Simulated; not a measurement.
# LuVO4: geometry relaxation (part 1 of 3)

LuVO4 (I4₁/a, 12 atoms in the cell), computed with DFT PBE, scalar-relativistic, plane waves, PAW, no spin polarisation.

The structure derives from a Materials Project entry.

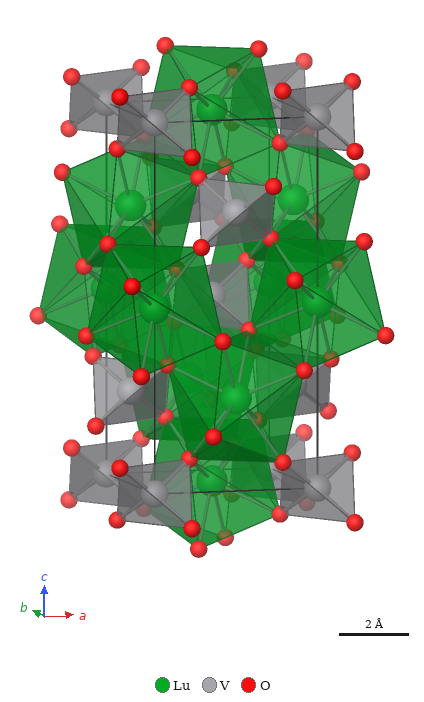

**Figure 1.** The starting structure (polyhedral view of the cell 2 times as large as that of the calculation, set on its symmetry axes, seen slightly off an axis; polyhedra are completed across the faces of the cell).

Input:
```yaml
crystal:
  lattice:
    - [-2.4692367723, 2.4692367723, 5.4391946445]
    - [2.4692367723, -2.4692367723, 5.4391946445]
    - [2.4692367723, 2.4692367723, -5.4391946445]
  atoms:
    - { symbol: Lu, position: [0.5, 0.5, 0.0] }
    - { symbol: Lu, position: [0.25, 0.75, 0.5] }
    - { symbol: V, position: [0.0, 0.0, 0.0] }
    - { symbol: V, position: [0.75, 0.25, 0.5] }
    - { symbol: O, position: [0.92866402, 0.82322928, 0.58820936] }
    - { symbol: O, position: [0.57322928, 0.48501992, 0.39456526] }
    - { symbol: O, position: [0.09045466, 0.17866402, 0.60543474] }
    - { symbol: O, position: [0.23501992, 0.34045466, 0.41179064] }
    - { symbol: O, position: [0.51498008, 0.90954534, 0.08820936] }
    - { symbol: O, position: [0.65954534, 0.07133598, 0.89456526] }
    - { symbol: O, position: [0.17677072, 0.76498008, 0.10543474] }
    - { symbol: O, position: [0.82133598, 0.42677072, 0.91179064] }
basis:
  ecutwfc: 420
  ecutrho_ratio: 4
kpoints:
  mp_grid: { grid: [8, 8, 8] }
hamiltonian:
  xc: pbe
scf:
  occupations: { method: gaussian, width: 0.05 }
output:
  forces: true
  stress: true
  eigenvalues: true
relax:
  f_tol: 0.01
  max_steps: 60
  cell: { stress_tol: 0.04 }
```

Run as:
```bash
dft run input.yaml --threads 4 --pin off --max-ram 10240MiB --backend cpu --events-out ev --progress --plain --runs-dir out
```

Log:
```
Engine: dft, x86_64-unknown-linux-gnu
Pseudopotentials: kind: paw
Pseudopotential: Lu, paw, valence charge 25, recommended cutoff 420 eV (normal), Lu.paw
Pseudopotential: V, paw, valence charge 13, recommended cutoff 420 eV (normal), V.paw
Pseudopotential: O, paw, valence charge 6, recommended cutoff 420 eV (normal), O.paw
Functional definition: PBE
  parameter kappa = 0.804
  parameter beta = 0.06672455060314922
  exchange = pbe_x(kappa = kappa, mu = beta*pi^2/3)
  correlation = pbe_c(beta = beta)
Crystal: 12 atoms, lattice volume = 132.654 Å³
Basis set: ecut = 420 eV, 2583 PW (Γ), exchange–correlation on 90×90×90 points (8 copies of the dense FFT grid, shifted against one another)
Bands: 75, of which v1, the nominal top of the filled ones, is band 62 counted from 1 (61 counted from 0)
Symmetry: 8 space group operations
Space group: I41/a (ITA 88), of the structure as read, at distance tolerance 5.1e-5 Å
k-points: 78 of 512
Non-local potential: Lu, projectors of the file, l = 0: 3, l = 1: 2, l = 2: 2, l = 3: 3
Non-local potential: V, projectors of the file, l = 0: 3, l = 1: 2, l = 2: 3, l = 3: 1
Non-local potential: O, projectors of the file, l = 0: 2, l = 1: 2, l = 2: 1
PAW form: soft (Blöchl's): semilocal exchange-correlation on the pseudo side does not see the compensation charge
PAW one-centre angular grid: Lu, 590 points (default); XC on 64 Gauss nodes
PAW one-centre angular grid: V, 590 points (default); XC on 64 Gauss nodes
PAW one-centre angular grid: O, 110 points (default); XC on 64 Gauss nodes
Initial density: superposition of atomic densities (neutral atoms: chi_scale 0, normalization atom), corrected by the library's trained network
Initial wavefunctions: pseudopotential atomic-orbital guess
Functional: x = pbe(κ = 0.804, μ = 0.2195149727645171), c = pbe(β = 0.06672455060314922)
SCF iter   1: F=—  HF=-39844.518536 eV  |F-HF|=—  |Δ(HF+E_count)|=         —  Δρ=4.31e-3  dr2=1.27e-2  ethr=1.77e-3  ⟨swp⟩=6.0  Hψ=25063  notcnv=0  defer=45
preconditioner: auto → Resta (q_TF=auto, 2.698 Å⁻¹)  ε∞=8.8  [insulator: Δε(μ)=2.542 eV  Ē_g=11.801 eV  σ=0.050 eV  W_gap=1.00  n_scr=36 (ndim 8)  ℏωp=32.9 eV  f_vac=0.035  D(μ)=0.00/eV (n_scr^D=0)  ε∞_Penn≈8.8]
SCF iter   2: F=—  HF=-39844.511196 eV  |F-HF|=—  |Δ(HF+E_count)|=   7.34e-3  Δρ=3.09e-3  dr2=9.96e-3  ethr=1.02e-5  ⟨swp⟩=3.1  Hψ=16051  notcnv=0  defer=626
SCF iter   3: F=—  HF=-39844.510228 eV  |F-HF|=—  |Δ(HF+E_count)|=   9.68e-4  Δρ=1.61e-3  dr2=9.63e-4  ethr=8.03e-6  ⟨swp⟩=2.0  Hψ=9154  notcnv=0  defer=626
SCF iter   4: F=—  HF=-39844.510386 eV  |F-HF|=—  |Δ(HF+E_count)|=   1.58e-4  Δρ=2.90e-4  dr2=7.23e-5  ethr=7.77e-7  ⟨swp⟩=2.0  Hψ=9838  notcnv=0  defer=626
SCF iter   5: F=—  HF=-39844.510347 eV  |F-HF|=—  |Δ(HF+E_count)|=   3.91e-5  Δρ=1.35e-4  dr2=1.08e-5  ethr=5.83e-8  ⟨swp⟩=3.0  Hψ=12012  notcnv=0  defer=626
SCF iter   6: F=—  HF=-39844.510353 eV  |F-HF|=—  |Δ(HF+E_count)|=   6.69e-6  Δρ=7.87e-5  dr2=4.66e-6  ethr=8.73e-9  ⟨swp⟩=2.0  Hψ=9213  notcnv=0  defer=626
SCF iter   7: F=—  HF=-39844.510358 eV  |F-HF|=—  |Δ(HF+E_count)|=   4.91e-6  Δρ=3.79e-5  dr2=1.31e-6  ethr=3.75e-9  ⟨swp⟩=2.3  Hψ=9680  notcnv=0  defer=626
SCF iter   8: F=—  HF=-39844.510359 eV  |F-HF|=—  |Δ(HF+E_count)|=   8.86e-7  Δρ=1.07e-5  dr2=1.28e-7  ethr=1.06e-9  ⟨swp⟩=2.9  Hψ=10065  notcnv=0  defer=626
SCF iter   9: F=-39844.510359 eV  HF=-39844.510359 eV  |F-HF|=1.82e-9  |Δ(HF+E_count)|=   7.59e-8  Δρ=4.83e-6  dr2=2.13e-8  ethr=8.06e-11  ⟨swp⟩=13.1  Hψ=35187  notcnv=0
SCF 1 converged in 9 iterations: F = -39844.510359 eV  dr2 = 2.13e-8
  greatest PAW one-centre occupation: 1.000 electrons in one spin orbital (limit 2), on the V atom at site 3 (counted from 0), in its partial waves of l = 0
relax step   1: F+E_penalty+E_count = -39844.51035909 eV  Δ(F+E_penalty+E_count) = +0.000e0 eV  max|allowed force component| = 2.376e-1 eV/Å  Δτ_max = 0.0000 Å  P = +8.146 GPa  Ω = 132.654 Å³  (9 SCF iters, dr2 threshold 1.00e-7 eV, accepted)
Crystal: 12 atoms, lattice volume = 140.678 Å³
Basis set: ecut = 420 eV, 2743 PW (Γ), exchange–correlation on 90×90×90 points (8 copies of the dense FFT grid, shifted against one another)
Initial density: handed on by an earlier stage of this run
Initial wavefunctions: those handed on with the density
iter 1 solved again at ethr=3.53e-4 eV; its pass at ethr=3.10e-3 eV (dr2=4.37e-1 eV) is discarded
SCF iter   1: F=—  HF=-39844.718704 eV  |F-HF|=—  |Δ(HF+E_count)|=         —  Δρ=1.39e-2  dr2=4.39e-1  ethr=3.53e-4  ⟨swp⟩=3.0  Hψ=37750  notcnv=0
preconditioner: auto → Resta (q_TF=auto, 2.672 Å⁻¹)  ε∞=8.6  [insulator: Δε(μ)=2.384 eV  Ē_g=11.603 eV  σ=0.050 eV  W_gap=1.00  n_scr=36 (ndim 8)  ℏωp=31.9 eV  f_vac=0.050  D(μ)=0.00/eV (n_scr^D=0)  ε∞_Penn≈8.6]
SCF iter   2: F=—  HF=-39844.696139 eV  |F-HF|=—  |Δ(HF+E_count)|=   2.26e-2  Δρ=1.39e-2  dr2=2.77e-1  ethr=3.53e-4  ⟨swp⟩=4.1  Hψ=11233  notcnv=0
SCF iter   3: F=—  HF=-39844.660305 eV  |F-HF|=—  |Δ(HF+E_count)|=   3.58e-2  Δρ=3.29e-3  dr2=3.41e-2  ethr=2.24e-4  ⟨swp⟩=4.7  Hψ=12254  notcnv=0
SCF iter   4: F=—  HF=-39844.650336 eV  |F-HF|=—  |Δ(HF+E_count)|=   9.97e-3  Δρ=1.22e-3  dr2=3.17e-3  ethr=2.75e-5  ⟨swp⟩=3.6  Hψ=13521  notcnv=0  defer=36
SCF iter   5: F=—  HF=-39844.648549 eV  |F-HF|=—  |Δ(HF+E_count)|=   1.79e-3  Δρ=7.17e-4  dr2=6.20e-4  ethr=2.56e-6  ⟨swp⟩=3.0  Hψ=15418  notcnv=0  defer=38
SCF iter   6: F=—  HF=-39844.648920 eV  |F-HF|=—  |Δ(HF+E_count)|=   3.71e-4  Δρ=4.19e-4  dr2=2.45e-4  ethr=5.00e-7  ⟨swp⟩=3.2  Hψ=12771  notcnv=0  defer=38
SCF iter   7: F=—  HF=-39844.648939 eV  |F-HF|=—  |Δ(HF+E_count)|=   1.95e-5  Δρ=9.41e-5  dr2=1.26e-5  ethr=1.97e-7  ⟨swp⟩=2.7  Hψ=11909  notcnv=0  defer=38
SCF iter   8: F=—  HF=-39844.648952 eV  |F-HF|=—  |Δ(HF+E_count)|=   1.31e-5  Δρ=4.71e-5  dr2=4.10e-6  ethr=1.01e-8  ⟨swp⟩=3.0  Hψ=10954  notcnv=0  defer=38
SCF iter   9: F=—  HF=-39844.648959 eV  |F-HF|=—  |Δ(HF+E_count)|=   6.13e-6  Δρ=3.24e-5  dr2=1.50e-6  ethr=3.30e-9  ⟨swp⟩=3.3  Hψ=13535  notcnv=0  defer=38
SCF iter  10: F=-39844.648959 eV  HF=-39844.648959 eV  |F-HF|=1.54e-8  |Δ(HF+E_count)|=   3.37e-7  Δρ=3.93e-6  dr2=2.45e-8  ethr=9.68e-10  ⟨swp⟩=13.6  Hψ=38787  notcnv=0
SCF 2 converged in 10 iterations: F = -39844.648959 eV  dr2 = 2.45e-8
relax step   2: F+E_penalty+E_count = -39844.64895895 eV  Δ(F+E_penalty+E_count) = -1.386e-1 eV  max|allowed force component| = 1.446e-1 eV/Å  Δτ_max = 0.0297 Å  P = -1.113 GPa  Ω = 140.678 Å³  energy of the carried Pulay correction = -3.651e-2 eV  (10 SCF iters, dr2 threshold 1.20e-6 eV, accepted)
Crystal: 12 atoms, lattice volume = 139.726 Å³
Basis set: ecut = 420 eV, 2687 PW (Γ), exchange–correlation on 90×90×90 points (8 copies of the dense FFT grid, shifted against one another)
iter 1 solved again at ethr=2.77e-6 eV; its pass at ethr=3.10e-3 eV (dr2=3.44e-3 eV) is discarded
SCF iter   1: F=—  HF=-39844.663895 eV  |F-HF|=—  |Δ(HF+E_count)|=         —  Δρ=1.93e-3  dr2=3.35e-3  ethr=2.77e-6  ⟨swp⟩=3.9  Hψ=41864  notcnv=0
preconditioner: auto → Resta (q_TF=auto, 2.675 Å⁻¹)  ε∞=8.4  [insulator: Δε(μ)=2.548 eV  Ē_g=11.802 eV  σ=0.050 eV  W_gap=1.00  n_scr=36 (ndim 8)  ℏωp=32.0 eV  f_vac=0.038  D(μ)=0.00/eV (n_scr^D=0)  ε∞_Penn≈8.4]
SCF iter   2: F=—  HF=-39844.663751 eV  |F-HF|=—  |Δ(HF+E_count)|=   1.44e-4  Δρ=1.19e-3  dr2=1.35e-3  ethr=2.70e-6  ⟨swp⟩=1.8  Hψ=8246  notcnv=0
SCF iter   3: F=—  HF=-39844.663758 eV  |F-HF|=—  |Δ(HF+E_count)|=   6.51e-6  Δρ=8.62e-4  dr2=1.26e-3  ethr=1.09e-6  ⟨swp⟩=2.6  Hψ=11883  notcnv=0
SCF iter   4: F=—  HF=-39844.663633 eV  |F-HF|=—  |Δ(HF+E_count)|=   1.25e-4  Δρ=1.60e-4  dr2=2.76e-5  ethr=1.02e-6  ⟨swp⟩=2.0  Hψ=10321  notcnv=0
SCF iter   5: F=—  HF=-39844.663641 eV  |F-HF|=—  |Δ(HF+E_count)|=   7.81e-6  Δρ=1.59e-4  dr2=3.04e-5  ethr=2.23e-8  ⟨swp⟩=3.0  Hψ=14946  notcnv=0
SCF iter   6: F=—  HF=-39844.663627 eV  |F-HF|=—  |Δ(HF+E_count)|=   1.38e-5  Δρ=4.01e-5  dr2=2.75e-6  ethr=2.23e-8  ⟨swp⟩=3.0  Hψ=12684  notcnv=0
SCF iter   7: F=-39844.663626 eV  HF=-39844.663626 eV  |F-HF|=3.59e-8  |Δ(HF+E_count)|=   4.34e-7  Δρ=1.11e-5  dr2=2.00e-7  ethr=9.68e-10  ⟨swp⟩=10.6  Hψ=38945  notcnv=0
SCF 3 converged in 7 iterations: F = -39844.663626 eV  dr2 = 2.00e-7
relax step   3: F+E_penalty+E_count = -39844.66362635 eV  Δ(F+E_penalty+E_count) = -1.467e-2 eV  max|allowed force component| = 4.077e-2 eV/Å  Δτ_max = 0.0214 Å  P = -0.237 GPa  Ω = 139.726 Å³  energy of the carried Pulay correction = -3.230e-2 eV  (7 SCF iters, dr2 threshold 1.20e-6 eV, accepted)
Crystal: 12 atoms, lattice volume = 139.469 Å³
iter 1 solved again at ethr=1.48e-6 eV; its pass at ethr=3.10e-3 eV (dr2=1.84e-3 eV) is discarded
SCF iter   1: F=—  HF=-39844.667377 eV  |F-HF|=—  |Δ(HF+E_count)|=         —  Δρ=1.12e-3  dr2=1.75e-3  ethr=1.48e-6  ⟨swp⟩=3.0  Hψ=34470  notcnv=0
preconditioner: auto → Resta (q_TF=auto, 2.675 Å⁻¹)  ε∞=8.4  [insulator: Δε(μ)=2.552 eV  Ē_g=11.801 eV  σ=0.050 eV  W_gap=1.00  n_scr=36 (ndim 8)  ℏωp=32.1 eV  f_vac=0.039  D(μ)=0.00/eV (n_scr^D=0)  ε∞_Penn≈8.4]
SCF iter   2: F=—  HF=-39844.667346 eV  |F-HF|=—  |Δ(HF+E_count)|=   3.14e-5  Δρ=9.60e-4  dr2=1.14e-3  ethr=1.41e-6  ⟨swp⟩=2.2  Hψ=9983  notcnv=0
SCF iter   3: F=—  HF=-39844.667207 eV  |F-HF|=—  |Δ(HF+E_count)|=   1.39e-4  Δρ=3.92e-4  dr2=1.54e-4  ethr=9.23e-7  ⟨swp⟩=2.2  Hψ=9230  notcnv=0
SCF iter   4: F=—  HF=-39844.667209 eV  |F-HF|=—  |Δ(HF+E_count)|=   1.67e-6  Δρ=7.40e-5  dr2=7.63e-6  ethr=1.24e-7  ⟨swp⟩=2.2  Hψ=10504  notcnv=0
SCF iter   5: F=—  HF=-39844.667212 eV  |F-HF|=—  |Δ(HF+E_count)|=   3.10e-6  Δρ=3.69e-5  dr2=1.67e-6  ethr=6.16e-9  ⟨swp⟩=3.6  Hψ=15171  notcnv=0
SCF iter   6: F=-39844.667210 eV  HF=-39844.667210 eV  |F-HF|=4.14e-8  |Δ(HF+E_count)|=   1.76e-6  Δρ=1.62e-5  dr2=2.35e-7  ethr=9.27e-10  ⟨swp⟩=10.5  Hψ=37491  notcnv=0
SCF 4 converged in 6 iterations: F = -39844.667210 eV  dr2 = 2.35e-7
relax step   4: F+E_penalty+E_count = -39844.66721004 eV  Δ(F+E_penalty+E_count) = -3.584e-3 eV  max|allowed force component| = 1.126e-2 eV/Å  Δτ_max = 0.0092 Å  P = +0.019 GPa  Ω = 139.469 Å³  energy of the carried Pulay correction = -3.115e-2 eV  (6 SCF iters, dr2 threshold 1.15e-6 eV, accepted)
Crystal: 12 atoms, lattice volume = 139.444 Å³
iter 1 solved again at ethr=1.05e-8 eV; its pass at ethr=3.10e-3 eV (dr2=1.31e-5 eV) is discarded
SCF iter   1: F=—  HF=-39844.667368 eV  |F-HF|=—  |Δ(HF+E_count)|=         —  Δρ=8.43e-5  dr2=1.32e-5  ethr=1.05e-8  ⟨swp⟩=3.9  Hψ=31808  notcnv=0
preconditioner: auto → Resta (q_TF=auto, 2.675 Å⁻¹)  ε∞=8.4  [insulator: Δε(μ)=2.540 eV  Ē_g=11.790 eV  σ=0.050 eV  W_gap=1.00  n_scr=36 (ndim 8)  ℏωp=32.1 eV  f_vac=0.040  D(μ)=0.00/eV (n_scr^D=0)  ε∞_Penn≈8.4]
SCF iter   2: F=—  HF=-39844.667372 eV  |F-HF|=—  |Δ(HF+E_count)|=   3.82e-6  Δρ=7.44e-5  dr2=7.12e-6  ethr=1.05e-8  ⟨swp⟩=2.5  Hψ=10619  notcnv=0
SCF iter   3: F=—  HF=-39844.667356 eV  |F-HF|=—  |Δ(HF+E_count)|=   1.63e-5  Δρ=3.12e-5  dr2=1.70e-6  ethr=5.74e-9  ⟨swp⟩=2.8  Hψ=10725  notcnv=0
SCF iter   4: F=—  HF=-39844.667356 eV  |F-HF|=—  |Δ(HF+E_count)|=   1.69e-7  Δρ=1.09e-5  dr2=1.95e-7  ethr=1.37e-9  ⟨swp⟩=2.3  Hψ=10391  notcnv=0
SCF iter   5: F=—  HF=-39844.667356 eV  |F-HF|=—  |Δ(HF+E_count)|=   6.14e-9  Δρ=2.85e-6  dr2=1.56e-8  ethr=1.57e-10  ⟨swp⟩=2.2  Hψ=10563  notcnv=0
SCF iter   6: F=-39844.667356 eV  HF=-39844.667356 eV  |F-HF|=7.80e-9  |Δ(HF+E_count)|=   1.18e-8  Δρ=1.79e-6  dr2=3.60e-9  ethr=6.39e-12  ⟨swp⟩=8.6  Hψ=35267  notcnv=0
SCF 5 converged in 6 iterations: F = -39844.667356 eV  dr2 = 3.60e-9
relax step   5: F+E_penalty+E_count = -39844.66735574 eV  Δ(F+E_penalty+E_count) = -1.457e-4 eV  max|allowed force component| = 6.380e-3 eV/Å  Δτ_max = 0.0007 Å  P = +0.023 GPa  Ω = 139.444 Å³  energy of the carried Pulay correction = -3.104e-2 eV  (6 SCF iters, dr2 threshold 7.93e-9 eV, accepted)
Initial wavefunctions: pseudopotential atomic-orbital guess (no wavefunctions were taken with the density)
iter 1 solved again at ethr=2.80e-7 eV; its pass at ethr=3.10e-3 eV (dr2=3.47e-4 eV) is discarded
```

Cost: a run of the PBE cell relaxation behind this (12 atoms in its input) took 2.8 min on 4 threads of Arm Neoverse V1, with a peak memory of 1 GiB. The host was shared with other jobs. The program was a development build.
